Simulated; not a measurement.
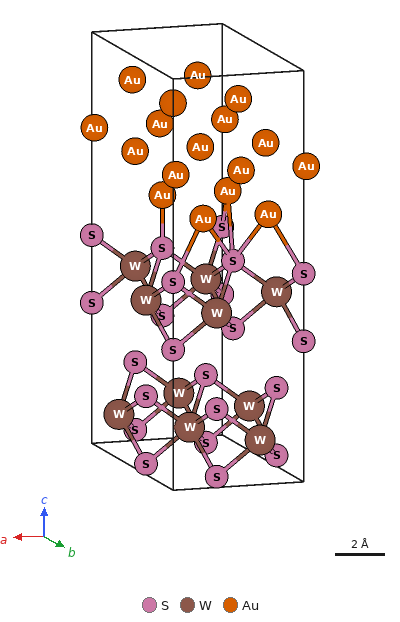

**Figure 1.** The structure as given in the input (ball-and-stick view of the cell of the calculation, seen at an oblique angle).

WAu2S2: geometry relaxation (part 1 of 3)

WAu2S2 (interface cell, 30 atoms in the cell), computed with DFT PBE+D3(BJ), scalar-relativistic, plane waves, PAW, no spin polarisation.

The structure derives from an entry of the Crystallography Open Database. It belongs to a series of runs on one base structure; here: film shifted by (0.5, 0.5) in the plane.

**Input file**
```yaml
crystal:
  lattice:
    - [5.4684362384, 0.0, 0.0]
    - [-2.7342181192, 4.7358047015, 0.0]
    - [0.0, 0.0, 19.1293984007]
  atoms:
    - { symbol: S, position: [0.3333333333, 0.3333333333, 0.0261377796] }
    - { symbol: S, position: [0.6666666667, 0.0, 0.0261377796] }
    - { symbol: S, position: [0.0, 0.6666666667, 0.0261377796] }
    - { symbol: W, position: [-0.3333333333, -0.3333333333, 0.1083797675] }
    - { symbol: W, position: [0.0, 0.3333333333, 0.1083797675] }
    - { symbol: W, position: [0.3333333333, 0.0, 0.1083797675] }
    - { symbol: S, position: [0.3333333333, 0.3333333333, 0.1905583517] }
    - { symbol: S, position: [-0.3333333333, 0.0, 0.1905583517] }
    - { symbol: S, position: [0.0, -0.3333333333, 0.1905583517] }
    - { symbol: S, position: [0.0, 0.0, 0.3418458798] }
    - { symbol: S, position: [0.3333333333, -0.3333333333, 0.3418458798] }
    - { symbol: S, position: [-0.3333333333, 0.3333333333, 0.3418458798] }
    - { symbol: W, position: [-0.6666666667, -0.6666666667, 0.4240878677] }
    - { symbol: W, position: [-0.3333333333, 0.0, 0.4240878677] }
    - { symbol: W, position: [0.0, -0.3333333333, 0.4240878677] }
    - { symbol: S, position: [0.0, 0.0, 0.5062664519] }
    - { symbol: S, position: [-0.6666666667, -0.3333333333, 0.5062664519] }
    - { symbol: S, position: [-0.3333333333, -0.6666666667, 0.5062664519] }
    - { symbol: Au, position: [0.1666666667, -0.1666666667, 0.6348643277] }
    - { symbol: Au, position: [0.6666666667, -0.1666666667, 0.6348643277] }
    - { symbol: Au, position: [0.1666666667, -0.6666666667, 0.6348643277] }
    - { symbol: Au, position: [0.6666666667, -0.6666666667, 0.6348643277] }
    - { symbol: Au, position: [-0.0122758189, 0.0122758189, 0.7685545159] }
    - { symbol: Au, position: [0.4877241811, 0.0122758189, 0.7685545159] }
    - { symbol: Au, position: [-0.0122758189, -0.4877241811, 0.7685545159] }
    - { symbol: Au, position: [0.4877241811, -0.4877241811, 0.7685545159] }
    - { symbol: Au, position: [-0.1912183045, 0.1912183045, 0.9022447042] }
    - { symbol: Au, position: [0.3087816955, 0.1912183045, 0.9022447042] }
    - { symbol: Au, position: [-0.1912183045, -0.3087816955, 0.9022447042] }
    - { symbol: Au, position: [0.3087816955, -0.3087816955, 0.9022447042] }
basis:
  ecutwfc: 420
kpoints:
  mp_grid: { grid: [9, 9, 2] }
hamiltonian:
  xc: pbe
  dispersion: d3bj
scf:
  occupations: { method: gaussian, width: 0.1 }
output:
  forces: true
  stress: true
  eigenvalues: true
  populations: true
relax:
  adjacent_minimum: "off"
  f_tol: 0.02
  max_steps: 70
  cell: { fix: [a, b, gamma, alpha, beta], stress_tol: 0.15 }
```

Run on 4 threads of Intel Xeon (Granite Rapids), 192 GiB of memory available, shared host.

Launched with:
```bash
dft run input.yaml --threads 4 --pin off --max-ram 10240MiB --backend cpu --events-out ev --progress --plain --runs-dir out
```

**Output**
```
Engine: dft, x86_64-unknown-linux-gnu
Pseudopotentials: kind: paw
Pseudopotential: S, paw, valence charge 6, recommended cutoff 420 eV (normal), S.paw
Pseudopotential: W, paw, valence charge 14, recommended cutoff 420 eV (normal), W.paw
Pseudopotential: Au, paw, valence charge 19, recommended cutoff 420 eV (normal), Au.paw
Functional definition: PBE
  parameter kappa = 0.804
  parameter beta = 0.06672455060314922
  exchange = pbe_x(kappa = kappa, mu = beta*pi^2/3)
  correlation = pbe_c(beta = beta)
Crystal: 30 atoms, lattice volume = 495.403 Å³
Basis set: ecut = 420 eV, 9609 PW (Γ), exchange–correlation on 80×80×256 points (8 copies of the dense FFT grid, shifted against one another)
Bands: 231, of which v1, the nominal top of the filled ones, is band 192 counted from 1 (191 counted from 0)
Symmetry: 1 space group operations
Space group: P1 (ITA 1), of the structure as read, at distance tolerance 7.9e-5 Å
k-points: 82 of 162 (time reversal used)
Non-local potential: S, projectors of the file, l = 0: 2, l = 1: 2, l = 2: 2
Non-local potential: W, projectors of the file, l = 0: 3, l = 1: 2, l = 2: 2, l = 3: 1
Non-local potential: Au, projectors of the file, l = 0: 3, l = 1: 2, l = 2: 2, l = 3: 1
PAW form: soft (Blöchl's): semilocal exchange-correlation on the pseudo side does not see the compensation charge
PAW one-centre angular grid: S, 110 points (default); XC on 64 Gauss nodes
PAW one-centre angular grid: W, 590 points (default); XC on 64 Gauss nodes
PAW one-centre angular grid: Au, 590 points (default); XC on 64 Gauss nodes
Initial density: superposition of atomic densities (neutral atoms: chi_scale 0, normalization atom), corrected by the library's trained network
Initial wavefunctions: pseudopotential atomic-orbital guess
Functional: x = pbe(κ = 0.804, μ = 0.2195149727645171), c = pbe(β = 0.06672455060314922)
SCF iter   1: F=—  HF=-230951.398364 eV  |F-HF|=—  |Δ(HF+E_count)|=         —  Δρ=5.55e-3  dr2=3.21e-1  ethr=1.77e-3  ⟨swp⟩=5.7  Hψ=70259  notcnv=0  defer=137
preconditioner: auto → LDOS  [metal: Δε(μ)=0.003 eV  Ē_g=8.329 eV  σ=0.100 eV  W_gap=0.02  n_scr=134 (ndim 8)  ℏωp=25.8 eV  f_vac=0.012  D(μ)=8.16/eV (n_scr^D=52)  β→1.0]
SCF iter   2: F=—  HF=-230951.428254 eV  |F-HF|=—  |Δ(HF+E_count)|=   2.99e-2  Δρ=2.83e-3  dr2=1.30e-1  ethr=8.37e-5  ⟨swp⟩=2.0  Hψ=30940  notcnv=0  defer=1002
SCF iter   3: F=—  HF=-230951.412247 eV  |F-HF|=—  |Δ(HF+E_count)|=   1.60e-2  Δρ=1.47e-3  dr2=8.90e-2  ethr=3.39e-5  ⟨swp⟩=2.0  Hψ=27700  notcnv=0  defer=1002
SCF iter   4: F=—  HF=-230951.405688 eV  |F-HF|=—  |Δ(HF+E_count)|=   6.56e-3  Δρ=8.60e-4  dr2=1.37e-2  ethr=2.32e-5  ⟨swp⟩=2.0  Hψ=22602  notcnv=0  defer=1002
SCF iter   5: F=—  HF=-230951.404051 eV  |F-HF|=—  |Δ(HF+E_count)|=   1.64e-3  Δρ=2.08e-4  dr2=2.16e-3  ethr=3.57e-6  ⟨swp⟩=2.5  Hψ=24852  notcnv=0  defer=1002
SCF iter   6: F=—  HF=-230951.403888 eV  |F-HF|=—  |Δ(HF+E_count)|=   1.63e-4  Δρ=7.42e-5  dr2=1.45e-4  ethr=5.62e-7  ⟨swp⟩=2.0  Hψ=19914  notcnv=0  defer=1002
SCF iter   7: F=—  HF=-230951.403894 eV  |F-HF|=—  |Δ(HF+E_count)|=   5.82e-6  Δρ=2.85e-5  dr2=1.57e-5  ethr=3.79e-8  ⟨swp⟩=2.0  Hψ=23842  notcnv=0  defer=1002
SCF iter   8: F=—  HF=-230951.404931 eV  |F-HF|=—  |Δ(HF+E_count)|=   1.04e-3  Δρ=1.01e-5  dr2=1.15e-6  ethr=4.10e-9  ⟨swp⟩=2.0  Hψ=23795  notcnv=0  defer=409
SCF iter   9: F=—  HF=-230951.404931 eV  |F-HF|=—  |Δ(HF+E_count)|=   7.58e-8  Δρ=3.79e-6  dr2=4.26e-7  ethr=3.00e-10  ⟨swp⟩=2.0  Hψ=25787  notcnv=0  defer=409
SCF iter  10: F=-230951.404931 eV  HF=-230951.404931 eV  |F-HF|=7.56e-8  |Δ(HF+E_count)|=   5.79e-9  Δρ=1.31e-6  dr2=8.02e-8  ethr=2.60e-11  ⟨swp⟩=9.6  Hψ=79862  notcnv=0
SCF 1 converged in 10 iterations: F = -230951.404931 eV  dr2 = 8.02e-8
  greatest PAW one-centre occupation: 1.000 electrons in one spin orbital (limit 2), on the Au atom at site 21 (counted from 0), in its partial waves of l = 0
relax step   1: F+E_penalty+E_count = -230951.40493117 eV  Δ(F+E_penalty+E_count) = +0.000e0 eV  max|allowed force component| = 8.869e-1 eV/Å  Δτ_max = 0.0000 Å  P = +6.880 GPa  Ω = 495.403 Å³  fix = [a, b, alpha, beta, gamma]  reactions: a +7.065, b +7.088 GPa; alpha -0.003, beta -0.006, gamma -4.108 GPa/rad  (10 SCF iters, dr2 threshold 1.00e-7 eV, accepted)
Crystal: 30 atoms, lattice volume = 517.956 Å³
Basis set: ecut = 420 eV, 10045 PW (Γ), exchange–correlation on 80×80×256 points (8 copies of the dense FFT grid, shifted against one another)
Initial density: handed on by an earlier stage of this run
Initial wavefunctions: those handed on with the density
iter 1 solved again at ethr=4.64e-4 eV; its pass at ethr=3.10e-3 eV (dr2=1.78e0 eV) is discarded
SCF iter   1: F=—  HF=-230952.642041 eV  |F-HF|=—  |Δ(HF+E_count)|=         —  Δρ=1.42e-2  dr2=1.78e0  ethr=4.64e-4  ⟨swp⟩=2.3  Hψ=90230  notcnv=0
preconditioner: auto → Kerker (q_TF=auto, 2.596 Å⁻¹)  [metal: Δε(μ)=0.008 eV  Ē_g=8.281 eV  σ=0.100 eV  W_gap=0.05  n_scr=148 (ndim 8)  ℏωp=25.3 eV  f_vac=0.010  D(μ)=7.19/eV (n_scr^D=40)]
SCF iter   2: F=—  HF=-230952.501181 eV  |F-HF|=—  |Δ(HF+E_count)|=   1.41e-1  Δρ=8.31e-3  dr2=1.03e0  ethr=4.64e-4  ⟨swp⟩=1.0  Hψ=18942  notcnv=0
SCF iter   3: F=—  HF=-230952.394303 eV  |F-HF|=—  |Δ(HF+E_count)|=   1.07e-1  Δρ=1.48e-3  dr2=3.34e-1  ethr=2.67e-4  ⟨swp⟩=1.6  Hψ=19310  notcnv=0
SCF iter   4: F=—  HF=-230952.372574 eV  |F-HF|=—  |Δ(HF+E_count)|=   2.17e-2  Δρ=8.25e-4  dr2=1.12e-1  ethr=8.70e-5  ⟨swp⟩=1.0  Hψ=20797  notcnv=0  defer=16
SCF iter   5: F=—  HF=-230952.366454 eV  |F-HF|=—  |Δ(HF+E_count)|=   6.12e-3  Δρ=5.02e-4  dr2=3.07e-2  ethr=2.91e-5  ⟨swp⟩=1.6  Hψ=18516  notcnv=0  defer=21
SCF iter   6: F=—  HF=-230952.364960 eV  |F-HF|=—  |Δ(HF+E_count)|=   1.49e-3  Δρ=2.84e-4  dr2=7.53e-3  ethr=7.99e-6  ⟨swp⟩=2.0  Hψ=16554  notcnv=0  defer=21
SCF iter   7: F=—  HF=-230952.364367 eV  |F-HF|=—  |Δ(HF+E_count)|=   5.93e-4  Δρ=1.38e-4  dr2=1.11e-3  ethr=1.96e-6  ⟨swp⟩=2.0  Hψ=19467  notcnv=0  defer=21
SCF iter   8: F=—  HF=-230952.365310 eV  |F-HF|=—  |Δ(HF+E_count)|=   9.43e-4  Δρ=6.24e-5  dr2=1.68e-4  ethr=2.88e-7  ⟨swp⟩=2.0  Hψ=19325  notcnv=0  defer=30
SCF iter   9: F=—  HF=-230952.365313 eV  |F-HF|=—  |Δ(HF+E_count)|=   3.34e-6  Δρ=2.51e-5  dr2=3.31e-5  ethr=4.38e-8  ⟨swp⟩=2.0  Hψ=22899  notcnv=0  defer=30
SCF iter  10: F=—  HF=-230952.365312 eV  |F-HF|=—  |Δ(HF+E_count)|=   9.31e-7  Δρ=9.76e-6  dr2=8.43e-6  ethr=8.61e-9  ⟨swp⟩=2.0  Hψ=22814  notcnv=0  defer=30
SCF iter  11: F=—  HF=-230952.365312 eV  |F-HF|=—  |Δ(HF+E_count)|=   4.33e-7  Δρ=5.23e-6  dr2=4.49e-6  ethr=7.81e-10  ⟨swp⟩=9.2  Hψ=75933  notcnv=0
SCF iter  12: F=-230952.365310 eV  HF=-230952.365312 eV  |F-HF|=1.80e-6  |Δ(HF+E_count)|=   2.78e-7  Δρ=3.64e-6  dr2=1.86e-6  ethr=7.81e-10  ⟨swp⟩=3.0  Hψ=50088  notcnv=0
SCF 2 converged in 12 iterations: F = -230952.365310 eV  dr2 = 1.86e-6
[... from here on the iterations of each SCF are left out, up to the last one ...]
relax step   2: F+E_penalty+E_count = -230952.36530995 eV  Δ(F+E_penalty+E_count) = -9.604e-1 eV  max|allowed force component| = 6.241e-1 eV/Å  Δτ_max = 0.1922 Å  P = +2.853 GPa  Ω = 517.956 Å³  energy of the carried Pulay correction = -6.404e-3 eV  fix = [a, b, alpha, beta, gamma]  reactions: a +4.015, b +3.952 GPa; alpha +0.012, beta -0.004, gamma -2.328 GPa/rad  (12 SCF iters, dr2 threshold 3.00e-6 eV, accepted)
Crystal: 30 atoms, lattice volume = 521.069 Å³
Basis set: ecut = 420 eV, 10129 PW (Γ), exchange–correlation on 80×80×256 points (8 copies of the dense FFT grid, shifted against one another)
preconditioner: auto → Kerker (q_TF=auto, 2.593 Å⁻¹)  [metal: Δε(μ)=0.002 eV  Ē_g=8.142 eV  σ=0.100 eV  W_gap=0.01  n_scr=148 (ndim 8)  ℏωp=25.2 eV  f_vac=0.008  D(μ)=6.08/eV (n_scr^D=26)]
SCF 3 converged in 10 iterations: F = -230952.503948 eV  dr2 = 2.88e-7
relax step   3: F+E_penalty+E_count = -230952.50394772 eV  Δ(F+E_penalty+E_count) = -1.386e-1 eV  max|allowed force component| = 3.664e-1 eV/Å  Δτ_max = 0.0755 Å  P = +2.680 GPa  Ω = 521.069 Å³  energy of the carried Pulay correction = -7.266e-3 eV  fix = [a, b, alpha, beta, gamma]  reactions: a +3.737, b +3.661 GPa; alpha +0.045, beta +0.003, gamma -2.162 GPa/rad  (10 SCF iters, dr2 threshold 3.00e-6 eV, accepted)
Crystal: 30 atoms, lattice volume = 532.178 Å³
Basis set: ecut = 420 eV, 10359 PW (Γ), exchange–correlation on 80×80×256 points (8 copies of the dense FFT grid, shifted against one another)
preconditioner: auto → LDOS  [metal: Δε(μ)=0.002 eV  Ē_g=8.125 eV  σ=0.100 eV  W_gap=0.01  n_scr=148 (ndim 8)  ℏωp=24.9 eV  f_vac=0.013  D(μ)=5.93/eV (n_scr^D=26)  β→1.0]
SCF 4 converged in 9 iterations: F = -230952.611449 eV  dr2 = 7.91e-7
relax step   4: F+E_penalty+E_count = -230952.61144895 eV  Δ(F+E_penalty+E_count) = -1.075e-1 eV  max|allowed force component| = 3.484e-2 eV/Å  Δτ_max = 0.1761 Å  P = +2.208 GPa  Ω = 532.178 Å³  energy of the carried Pulay correction = -1.030e-2 eV  fix = [a, b, alpha, beta, gamma]  reactions: a +3.363, b +3.356 GPa; alpha +0.024, beta -0.006, gamma -1.951 GPa/rad  (9 SCF iters, dr2 threshold 3.00e-6 eV, accepted)
Crystal: 30 atoms, lattice volume = 530.000 Å³
Basis set: ecut = 420 eV, 10311 PW (Γ), exchange–correlation on 80×80×256 points (8 copies of the dense FFT grid, shifted against one another)
preconditioner: auto → Kerker (q_TF=auto, 2.586 Å⁻¹)  [metal: Δε(μ)=0.002 eV  Ē_g=8.106 eV  σ=0.100 eV  W_gap=0.01  n_scr=148 (ndim 8)  ℏωp=25.0 eV  f_vac=0.010  D(μ)=5.59/eV (n_scr^D=26)]
SCF 5 converged in 10 iterations: F = -230952.614890 eV  dr2 = 3.26e-8
relax step   5: F+E_penalty+E_count = -230952.61489008 eV  Δ(F+E_penalty+E_count) = -3.441e-3 eV  max|allowed force component| = 7.365e-3 eV/Å  Δτ_max = 0.0446 Å  P = +2.276 GPa  Ω = 530.000 Å³  energy of the carried Pulay correction = -9.709e-3 eV  fix = [a, b, alpha, beta, gamma]  reactions: a +3.414, b +3.407 GPa; alpha +0.023, beta +0.002, gamma -1.980 GPa/rad  (10 SCF iters, dr2 threshold 7.58e-8 eV, accepted)
Basis set: ecut = 420 eV, 10311 PW (Γ), exchange–correlation on 80×80×288 points (8 copies of the dense FFT grid, shifted against one another)
Initial wavefunctions: pseudopotential atomic-orbital guess (no wavefunctions were taken with the density)
iter 1 solved again at ethr=1.75e-7 eV; its pass at ethr=3.10e-3 eV (dr2=6.71e-4 eV) is discarded
SCF iter   1: F=—  HF=-230952.609102 eV  |F-HF|=—  |Δ(HF+E_count)|=         —  Δρ=6.57e-4  dr2=6.24e-5  ethr=1.75e-7  ⟨swp⟩=3.0  Hψ=119181  notcnv=0
preconditioner: auto → Kerker (q_TF=auto, 2.586 Å⁻¹)  [metal: Δε(μ)=0.002 eV  Ē_g=8.111 eV  σ=0.100 eV  W_gap=0.01  n_scr=148 (ndim 8)  ℏωp=25.0 eV  f_vac=0.010  D(μ)=5.63/eV (n_scr^D=26)]
SCF iter   2: F=—  HF=-230952.620244 eV  |F-HF|=—  |Δ(HF+E_count)|=   1.11e-2  Δρ=3.34e-4  dr2=1.59e-5  ethr=1.63e-8  ⟨swp⟩=2.0  Hψ=28540  notcnv=0
SCF iter   3: F=—  HF=-230952.625145 eV  |F-HF|=—  |Δ(HF+E_count)|=   4.90e-3  Δρ=6.23e-6  dr2=1.18e-7  ethr=4.15e-9  ⟨swp⟩=2.0  Hψ=28798  notcnv=0
SCF iter   4: F=—  HF=-230952.625145 eV  |F-HF|=—  |Δ(HF+E_count)|=   6.70e-7  Δρ=1.22e-6  dr2=4.01e-8  ethr=3.07e-11  ⟨swp⟩=2.0  Hψ=34699  notcnv=0
SCF iter   5: F=—  HF=-230952.625145 eV  |F-HF|=—  |Δ(HF+E_count)|=  8.73e-11  Δρ=5.28e-7  dr2=2.68e-8  ethr=1.04e-11  ⟨swp⟩=1.0  Hψ=18942  notcnv=0
SCF iter   6: F=—  HF=-230952.625145 eV  |F-HF|=—  |Δ(HF+E_count)|=   1.22e-9  Δρ=3.32e-7  dr2=1.21e-8  ethr=6.97e-12  ⟨swp⟩=1.0  Hψ=18942  notcnv=0
SCF iter   7: F=—  HF=-230952.625145 eV  |F-HF|=—  |Δ(HF+E_count)|=  6.69e-10  Δρ=2.32e-7  dr2=3.03e-9  ethr=3.15e-12  ⟨swp⟩=1.8  Hψ=19569  notcnv=0
SCF iter   8: F=-230952.625145 eV  HF=-230952.625145 eV  |F-HF|=7.86e-10  |Δ(HF+E_count)|=  1.75e-10  Δρ=1.34e-7  dr2=8.91e-10  ethr=1.00e-12  ⟨swp⟩=3.8  Hψ=48184  notcnv=0
SCF 6 converged in 8 iterations: F = -230952.625145 eV  dr2 = 8.91e-10
relax step   6: F+E_penalty+E_count = -230952.62514543 eV  Δ(F+E_penalty+E_count) = -1.026e-2 eV  max|allowed force component| = 7.713e-3 eV/Å  Δτ_max = 0.0000 Å  P = +2.283 GPa  Ω = 530.000 Å³  fix = [a, b, alpha, beta, gamma]  reactions: a +3.412, b +3.405 GPa; alpha +0.023, beta +0.002, gamma -1.979 GPa/rad  stress off target by 3.33e-2 GPa on what of the cell is left free  SCF on the basis re-selected at this cell (its energy is not comparable with the rows above)  (8 SCF iters)
```

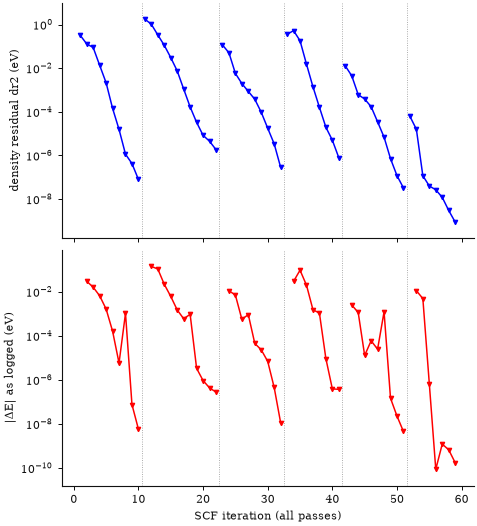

**Figure 2.** Convergence of the self-consistent field: density residual dr2 and size of the energy change against the SCF iteration. The dotted lines part the SCF passes of the relaxation: geometry steps, rejected trials and re-solves on a re-selected basis. The 6 passes take 8 to 12 iterations each, 59 in all.

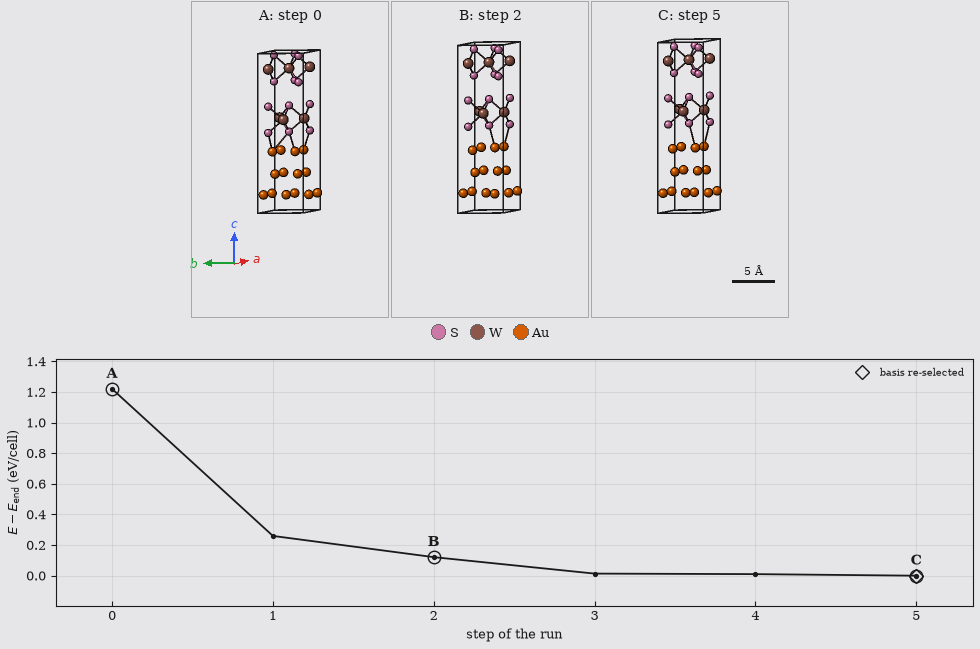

**Figure 3.** Frames of the relaxation (ball-and-stick view of the cell of the calculation (origin shifted), seen at an oblique angle) above the curves, on which the letters mark them (the first geometry is step 0 here and step 1 in the log).

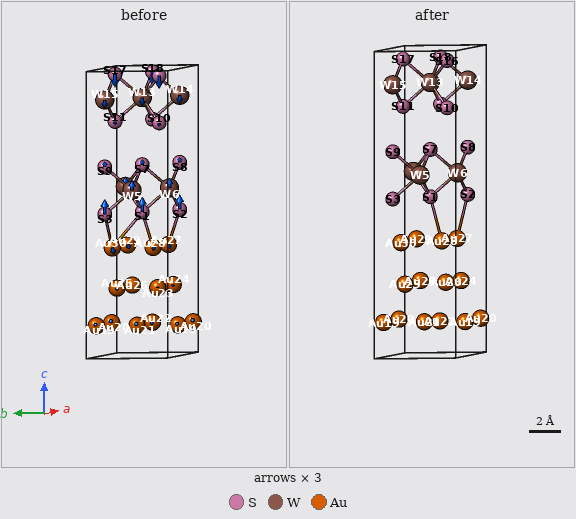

**Figure 4.** Before (left) and after (right) the relaxation, at one scale (ball-and-stick view of the cell of the calculation (origin shifted), seen at an oblique angle). The blue arrows give the displacements (without the part carried along by the change of the cell), magnified 3 times. Over 4 geometry steps the energy falls by 1.210 eV per cell of the calculation. The largest force component goes from 0.89 to 0.0077 eV/Å. The pressure goes from 6.88 to 2.28 GPa. The largest moves relative to the cell, 0.34 Å, are those of S1, S2 and S3. Largest moves by element: S 0.34 Å, W 0.23 Å, Au 0.17 Å. Cell: a = b stay at 5.468 Å, c 19.129 → 20.465 Å (+7.0 %). Volume +7.0 %. Among the contacts that change: S3–Au30 2.874 → 3.468 Å, S2–Au27 2.550 → 3.124 Å, S1–Au28 2.477 → 3.038 Å, S2–Au30 2.999 → 3.538 Å. Among the angles that change: W4–S3–Au29 105.6° → 111.3°, W5–S2–Au27 109.7° → 113.7°, W4–S2–Au27 143.4° → 140.4°. A last SCF at the same geometry on a re-selected plane-wave basis shifts the energy by −10.3 meV per cell of the calculation. (Atoms are counted from 1 in the order of the input.)

```
basis re-selected at this cell: Δ(F+E_penalty+E_count) = -1.026e-2 eV, ΔP = +0.008 GPa vs the last step (what re-selecting the basis moved, of the pressure what is left beyond the Pulay correction that the steps carried, after the strain that the cell walked since its last selection, with what the two solves' SCF thresholds leave and, on support functions, any second-order correction that the steps lacked; it is no measure of the basis error at this ecutwfc). The dense FFT grid was sized anew with the basis: this SCF ran on 40×40×144 points, the steps before it on 40×40×128, so part of this shift can come from that change (see relax.cell in the input reference). This SCF's stress stands 3.33e-2 GPa from its target on what of the cell is left free (relax.cell.stress_tol is 1.50e-1 GPa) and its largest allowed force component is 7.71e-3 eV/Å (relax.f_tol is 2.00e-2 eV/Å): within both
SCF converged after 8 iterations
Free energy (F): -230952.625145 eV
Harris-Foulkes:  -230952.625145 eV  (|F-HF|=7.86e-10)
Internal energy: -230952.596986 eV  (E = F + TS)
E sigma→0 (E₀):  -230952.611066 eV
Entropy (-TS):   -0.028159 eV (-0.939 meV/atom)
Fermi energy:    14.977709 eV
```

Timing: the PBE+D3(BJ) cell relaxation behind this (30 atoms in its input) needed 20 min of wall time on 4 threads of Intel Xeon 6975P-C (Granite Rapids). The machine was shared with other jobs. The program was a development build.
